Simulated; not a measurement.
**C2H12BNOSi: inputs that go wrong**

4 inputs were typed for C2H12BNOSi. Each is run as it stands; the log then has to tell whether the result can be used.

Program: an electronic-structure code, Gaussian basis. Level of theory: the settings change from run to run. These are calculated values, not measurements.

1 further run of the same task is left out (it didn't finish). Runs told in other sessions of the task aren't counted.

### Step 1. The molecule

An earlier PBE0-D4 in a triple-zeta def2 set relaxation fixed the geometry.

SMILES `C[B-](C)(O)[NH2+][SiH3]`, 18 atoms, charge 0, spin multiplicity 1.

Atoms are counted from 1 here; the program's logs count them from 0.

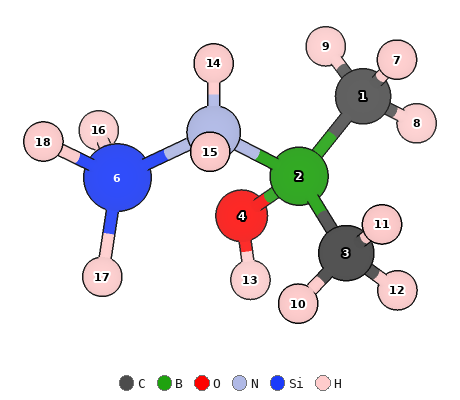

The structure; carbon dark grey, boron green, oxygen red, nitrogen light blue, silicon blue, hydrogen pink; atoms are numbered from 1 in the order of the file.

### Step 2. Attempt 1

Input file in.yaml:

```yaml
crystal:
  periodic: [false, false, false]
  atoms:
    - {symbol: C, position_ang: [0.436657, -1.907284, 0.363758]}
    - {symbol: B, position_ang: [0.425687, -0.355540, -0.029840]}
    - {symbol: C, position_ang: [1.452023, 0.110831, -1.171880]}
    - {symbol: O, position_ang: [0.486822, 0.528883, 1.198039]}
    - {symbol: N, position_ang: [-1.093085, 0.084244, -0.453633]}
    - {symbol: Si, position_ang: [-1.413702, 1.424104, 0.770170]}
    - {symbol: H, position_ang: [0.232403, -2.558705, -0.493748]}
    - {symbol: H, position_ang: [1.415062, -2.200939, 0.755991]}
    - {symbol: H, position_ang: [-0.295506, -2.146319, 1.145009]}
    - {symbol: H, position_ang: [1.353247, 1.172066, -1.438065]}
    - {symbol: H, position_ang: [1.331854, -0.466764, -2.094757]}
    - {symbol: H, position_ang: [2.488567, -0.040068, -0.851501]}
    - {symbol: H, position_ang: [1.231915, 1.131854, 1.181268]}
    - {symbol: H, position_ang: [-1.769326, -0.668210, -0.359269]}
    - {symbol: H, position_ang: [-1.176033, 0.426676, -1.405874]}
    - {symbol: H, position_ang: [-1.761801, 0.965678, 2.130573]}
    - {symbol: H, position_ang: [-0.625988, 2.665959, 0.584396]}
    - {symbol: H, position_ang: [-2.756292, 1.844835, 0.221264]}
basis:
  gaussian: {orbitals: aug-cc-pVTZ}
hamiltonian: {xc: {name: wB97X-V}}
accuracy: high
scf: {lower_state_search: full}
output: {forces: true}
```

Run with:

```
$ dft run in.yaml --threads 4 --pin off --events-out ev --progress --plain --max-ram 11315MiB
```

The log of the run:

```text
Functional definition: wB97X-V
  name "wB97X-V"
  cite "Mardirossian & Head-Gordon, Phys. Chem. Chem. Phys. 16, 9904 (2014) doi:10.1039/C3CP54374A"
  cite "Becke, J. Chem. Phys. 107, 8554 (1997) doi:10.1063/1.475007"
  cite "Vydrov & Van Voorhis, J. Chem. Phys. 133, 244103 (2010) doi:10.1063/1.3521275"
  parameter omega = 0.3/bohr
  parameter cx = 0.167
  parameter cx1 = 0.603
  parameter cx2 = 1.194
  parameter css0 = 0.556
  parameter css1 = -0.257
  parameter cos0 = 1.219
  parameter cos1 = -1.850
  parameter b = 6.0
  parameter c = 0.01
  exchange = spin_sum(e_x_unif_sr(omega)*poly(b97_u_x, 1 - cx, cx1, cx2)) + cx*exact_x_sr(omega) + exact_x_lr(omega)
  correlation = spin_sum(e_c_pw_same_spin*poly(b97_u_same, css0, css1))
      + integral(e_c_pw_opposite_spin*poly(b97_u_opposite, cos0, cos1)) + vv10(b, c)
Error: with its integrals the run needs 16.61 GiB of memory, and 11.04 GiB are given
refused for memory
```

Run time: 0.25 s. Hardware: 4 threads of Arm Neoverse V1, shared host.

Diagnosis: The program refused the input before any cycle. It says: «with its integrals the run needs 16.61 GiB of memory, and 11.04 GiB are given» The run needs more memory than it was given. It asks for 16.61 GiB, and 11.04 GiB are there. What to do: raise the memory limit.

### Step 3. Attempt 2

Input file in.yaml:

```yaml
crystal:
  periodic: [true, true, true]
  atoms:
    - {symbol: C, position_ang: [0.436657, -1.907284, 0.363758]}
    - {symbol: B, position_ang: [0.425687, -0.355540, -0.029840]}
    - {symbol: C, position_ang: [1.452023, 0.110831, -1.171880]}
    - {symbol: O, position_ang: [0.486822, 0.528883, 1.198039]}
    - {symbol: N, position_ang: [-1.093085, 0.084244, -0.453633]}
    - {symbol: Si, position_ang: [-1.413702, 1.424104, 0.770170]}
    - {symbol: H, position_ang: [0.232403, -2.558705, -0.493748]}
    - {symbol: H, position_ang: [1.415062, -2.200939, 0.755991]}
    - {symbol: H, position_ang: [-0.295506, -2.146319, 1.145009]}
    - {symbol: H, position_ang: [1.353247, 1.172066, -1.438065]}
    - {symbol: H, position_ang: [1.331854, -0.466764, -2.094757]}
    - {symbol: H, position_ang: [2.488567, -0.040068, -0.851501]}
    - {symbol: H, position_ang: [1.231915, 1.131854, 1.181268]}
    - {symbol: H, position_ang: [-1.769326, -0.668210, -0.359269]}
    - {symbol: H, position_ang: [-1.176033, 0.426676, -1.405874]}
    - {symbol: H, position_ang: [-1.761801, 0.965678, 2.130573]}
    - {symbol: H, position_ang: [-0.625988, 2.665959, 0.584396]}
    - {symbol: H, position_ang: [-2.756292, 1.844835, 0.221264]}
basis:
  gaussian: {orbitals: "6-31G*", fitting: {mean_field: cc-pVTZ-jkfit}, nuclear_model: gaussian}
hamiltonian: {xc: {name: rPW86-PBE}, dispersion: rvv10, pseudopotentials: {relativity: scalar}}
accuracy: high
scf: {lower_state_search: full}
output: {forces: true}
```

Same command.

The log of the run:

```text
Error: YAML parse error: error: line 2 column 3: crystal: missing field `lattice` (a structure is typed as `lattice` and `atoms`, a molecule's as `atoms` in Å alone, or read from a run's directory, `checkpoint`)
 --> <input>:2:3
  |
1 | crystal:
2 |   periodic: [true, true, true]
  |   ^ crystal: missing field `lattice` (a structure is typed as `lattice` and `atoms`, a molecule's as `atoms` in Å alone, or read from a run's directory, `checkpoint`)
3 |   atoms:
4 |     - {symbol: C, position_ang: [0.436657, -1.907284, 0.363758]}
  |
```

Run time: 0.05 s. Hardware: 4 threads of Arm Neoverse V1, shared host.

What is wrong: Refused before any calculation. The molecule is marked periodic without a cell. Fix: set periodic to false, or give a lattice.

### Step 4. Attempt 3

Input file in.yaml:

```yaml
crystal:
  periodic: [false, false, false]
  atoms:
    - {symbol: C, position_ang: [0.348223, -1.858228, 0.200909]}
    - {symbol: B, position_ang: [0.614808, -0.177264, -0.129219]}
    - {symbol: C, position_ang: [1.739230, 0.182943, -1.112522]}
    - {symbol: O, position_ang: [0.558665, 0.557932, 1.430045]}
    - {symbol: N, position_ang: [-1.184028, 0.162157, -0.280150]}
    - {symbol: Si, position_ang: [-1.412680, 1.338744, 0.663819]}
    - {symbol: H, position_ang: [0.206917, -2.458563, -0.342876]}
    - {symbol: H, position_ang: [1.504529, -2.373646, 0.770598]}
    - {symbol: H, position_ang: [0.085200, -2.059087, 1.663040]}
    - {symbol: H, position_ang: [1.083511, 1.530145, -1.490074]}
    - {symbol: H, position_ang: [1.519611, -0.483112, -1.970107]}
    - {symbol: H, position_ang: [2.336975, 0.068680, -0.940807]}
    - {symbol: H, position_ang: [1.537455, 1.087279, 1.393662]}
    - {symbol: H, position_ang: [-1.761783, -0.848455, -0.528863]}
    - {symbol: H, position_ang: [-1.311371, 0.297220, -1.264774]}
    - {symbol: H, position_ang: [-1.875854, 1.132400, 2.145188]}
    - {symbol: H, position_ang: [-0.613139, 2.545875, 0.462395]}
    - {symbol: H, position_ang: [-2.902213, 2.019466, -0.119396]}
basis:
  gaussian: {orbitals: def2-mTZVP}
magnetization: {spin_polarized: true, initial_magnetization: 3}
hamiltonian: {xc: {name: wB97M-V}}
accuracy: high
output: {forces: true}
```

The command is unchanged.

The log of the run:

```text
Error: a molecule whose nuclei and cores have a total charge of 58 cannot have a net charge of 0 together with 3 unpaired electrons
```

It took 0.05 s on 4 threads of Arm Neoverse V1, shared host.

**Diagnosis.** Refused before any calculation. The number of unpaired electrons doesn't fit the electron count. Its coordinates are also moved off the relaxed structure (shortest distance 0.63 Å, against 0.96 Å), and have to be restored too. To mend it, make charge and initial_magnetization agree: an even electron count takes an even number of unpaired electrons.

### Step 5. Attempt 4

Input file in.yaml:

```yaml
crystal:
  periodic: [false, false, false]
  atoms:
    - {symbol: C, position_ang: [0.436657, -1.907284, 0.363758]}
    - {symbol: B, position_ang: [0.425687, -0.355540, -0.029840]}
    - {symbol: C, position_ang: [1.452023, 0.110831, -1.171880]}
    - {symbol: O, position_ang: [0.486822, 0.528883, 1.198039]}
    - {symbol: N, position_ang: [-1.093085, 0.084244, -0.453633]}
    - {symbol: Si, position_ang: [-1.413702, 1.424104, 0.770170]}
    - {symbol: H, position_ang: [0.232403, -2.558705, -0.493748]}
    - {symbol: H, position_ang: [1.415062, -2.200939, 0.755991]}
    - {symbol: H, position_ang: [-0.295506, -2.146319, 1.145009]}
    - {symbol: H, position_ang: [1.353247, 1.172066, -1.438065]}
    - {symbol: H, position_ang: [1.331854, -0.466764, -2.094757]}
    - {symbol: H, position_ang: [2.488567, -0.040068, -0.851501]}
    - {symbol: H, position_ang: [1.231915, 1.131854, 1.181268]}
    - {symbol: H, position_ang: [-1.769326, -0.668210, -0.359269]}
    - {symbol: H, position_ang: [-1.176033, 0.426676, -1.405874]}
    - {symbol: H, position_ang: [-1.761801, 0.965678, 2.130573]}
    - {symbol: H, position_ang: [-0.625988, 2.665959, 0.584396]}
    - {symbol: H, position_ang: [-2.756292, 1.844835, 0.221264]}
basis:
  gaussian: {orbitals: def2-TZVPP, final_grid: {core_spheres: 1, valence_spheres: 1, degree: 1}}
magnetization: {spin_polarized: true, initial_magnetization: 2}
hamiltonian: {xc: {name: wB97M-V}}
```

Launched as before.

The log of the run:

```text
Functional definition: wB97M-V
  name "wB97M-V"
  cite "Mardirossian & Head-Gordon, J. Chem. Phys. 144, 214110 (2016) doi:10.1063/1.4952647"
  cite "Becke, J. Chem. Phys. 107, 8554 (1997) doi:10.1063/1.475007"
  cite "Vydrov & Van Voorhis, J. Chem. Phys. 133, 244103 (2010) doi:10.1063/1.3521275"
  # Of w^i u^j: cxij and so on, Table III.
  parameter omega = 0.3/bohr
  parameter cx = 0.15
  parameter cx01 = 1.007
  parameter cx10 = 0.259
  parameter css00 = 0.443
  parameter css04 = -1.437
  parameter css10 = -4.535
  parameter css20 = -3.390
  parameter css43 = 4.278
  parameter cos00 = 1.000
  parameter cos10 = 1.358
  parameter cos20 = 2.924
  parameter cos21 = -8.812
  parameter cos60 = -1.390
  parameter cos61 = 9.142
  parameter b = 6.0
  parameter c = 0.01
  gx(w, u) = 1 - cx + cx01*u + cx10*w
  gss(w, u) = css00 + css04*u^4 + css10*w + css20*w^2 + css43*w^4*u^3
  gos(w, u) = cos00 + cos10*w + (cos20 + cos21*u)*w^2 + (cos60 + cos61*u)*w^6
  exchange = spin_sum(e_x_unif_sr(omega)*gx(b97_w, b97_u_x)) + cx*exact_x_sr(omega) + exact_x_lr(omega)
  correlation = spin_sum(e_c_pw_mod_same_spin*gss(b97_w, b97_u_same))
      + integral(e_c_pw_mod_opposite_spin*gos(b97_w_opposite, b97_u_opposite)) + vv10(b, c)
1834 factors; their error is unknown
485 factors; integrals over basis functions are off by at most 1.0e-5 eV
mean field evaluation 1: about -14342.4319 eV, gradient 5.4e1 eV
mean field evaluation 2: about -14336.1050 eV, gradient 6.4e1 eV
mean field evaluation 4: about -14355.1397 eV, gradient 3.3e0 eV
mean field evaluation 8: about -14355.3070 eV, gradient 3.4e-1 eV
mean field evaluation 16: about -14372.3527 eV, gradient 7.3e0 eV
Error: SIGTERM received: run cancelled behind 26 evaluations of the mean field
```

It took 91 s on 4 threads of Arm Neoverse V1, shared host.

**Diagnosis.** The job was cancelled at its limit on wall time, after 26 evaluations of the mean field. It gives no final result. Look at the input: basis.gaussian.final_grid.core_spheres is 1; basis.gaussian.final_grid.valence_spheres is 1; basis.gaussian.final_grid.degree is 1. The quadrature can't resolve the density. What to do: restore the default grid. The input also asks for charge 0 and multiplicity 3, not those of the species named; set them back first.

### Step 6. How the tries ended

```tsv
attempt	level	ended	cause	time
1	wB97X-V/aug-cc-pVTZ	refused	the run needs more memory than it was given	0.25 s
2	rPW86-PBE/6-31G*	refused	the molecule is marked periodic without a cell	0.05 s
3	wB97M-V/def2-mTZVP	refused	the number of unpaired electrons doesn't fit the electron count	0.05 s
4	wB97M-V/def2-TZVPP	timeout	the time limit	91 s
```

**Reading.** 3 refused, 1 timeout. A refusal costs next to no computing time.
